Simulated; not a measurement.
CoH3 (Pm-3m): the Drude term of Re ε in the infrared

Re ε of CoH3 (Pm-3m) at low photon energies is read from one computed spectrum; the carriers' damping was typed as γ = 0.03 eV.

It takes space group Pm-3m (No. 221, cubic). The conventional cell has a = 2.611 Å, b = 2.611 Å, c = 2.611 Å, α = 90.00°, β = 90.00°, γ = 90.00°. Around Co on site a lie 12 H at 1.85 Å. Around H on site c lie 4 Co at 1.85 Å and 8 H at 1.85 Å.

Method: PBE, independent particles, k-mesh 15×15×15 with interpolation inside its cells, Gaussian parameter 0.1 eV.

Launch of the response step: `dft run input.yaml --threads 2 --pin off --max-ram 5120MiB --backend cpu --events-out ev --progress --plain --runs-dir out`. The run took 32 s, on 2 threads of Arm Neoverse V1 (shared host).

```tsv
photon energy E (eV)	wavelength (µm)	Re ε
0.25	4.96	-291.4
0.30	4.13	-191.3
0.35	3.54	-130.6
0.40	3.10	-91.2
0.50	2.48	-45.6
0.60	2.07	?
0.70	1.77	-10.9
```

A Drude term over a constant background gives Re ε = ε_b − ωp²/(E² + γ²), linear in 1/(E² + γ²).

Working, on the rows shown:

| x = 1/(E² + γ²) (eV⁻²) | y = Re ε |
| --- | --- |
| 15.7729 | -291.4 |
| 11.0011 | -191.3 |
| 8.10373 | -130.6 |
| 6.21504 | -91.2 |
| 3.98565 | -45.6 |
| 2.03707 | -10.9 |

Means: x̄ = 7.8526, ȳ = -126.83. Σ(x − x̄)(y − ȳ) = -2554, Σ(x − x̄)² = 124.2. Slope = -2554 / 124.2 = -20.57; intercept = ȳ − slope · x̄ = 34.695. The line misses the rows shown by at most 3.7.

Problem. Fill in the last column of the withheld row.

Solution. At x = 2.7709 the line gives y = -22.302. The run gave -22.5, so the interpolation is off by 0.2, 0.1 % of the range in the table.

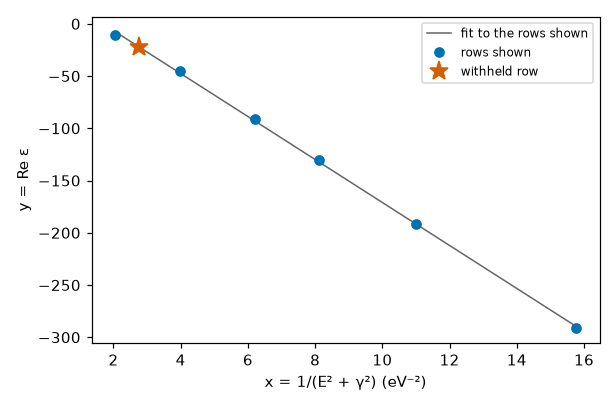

Refitted with all rows, the slope is -20.56 and the intercept 34.624. These give ωp = √(−slope) = 4.53 eV, against 4.59 eV from the program's Fermi-surface sum, and a background ε_b = 34.6 from interband transitions. The values come from a sum over the points of one k-mesh and carry its error, which is largest for Fermi-surface quantities.

[Logs are printed without paths, hosts, clocks, repeated set-up lines and the standing remarks that a program may print on its own settings, such as how far it seeks lower states.]
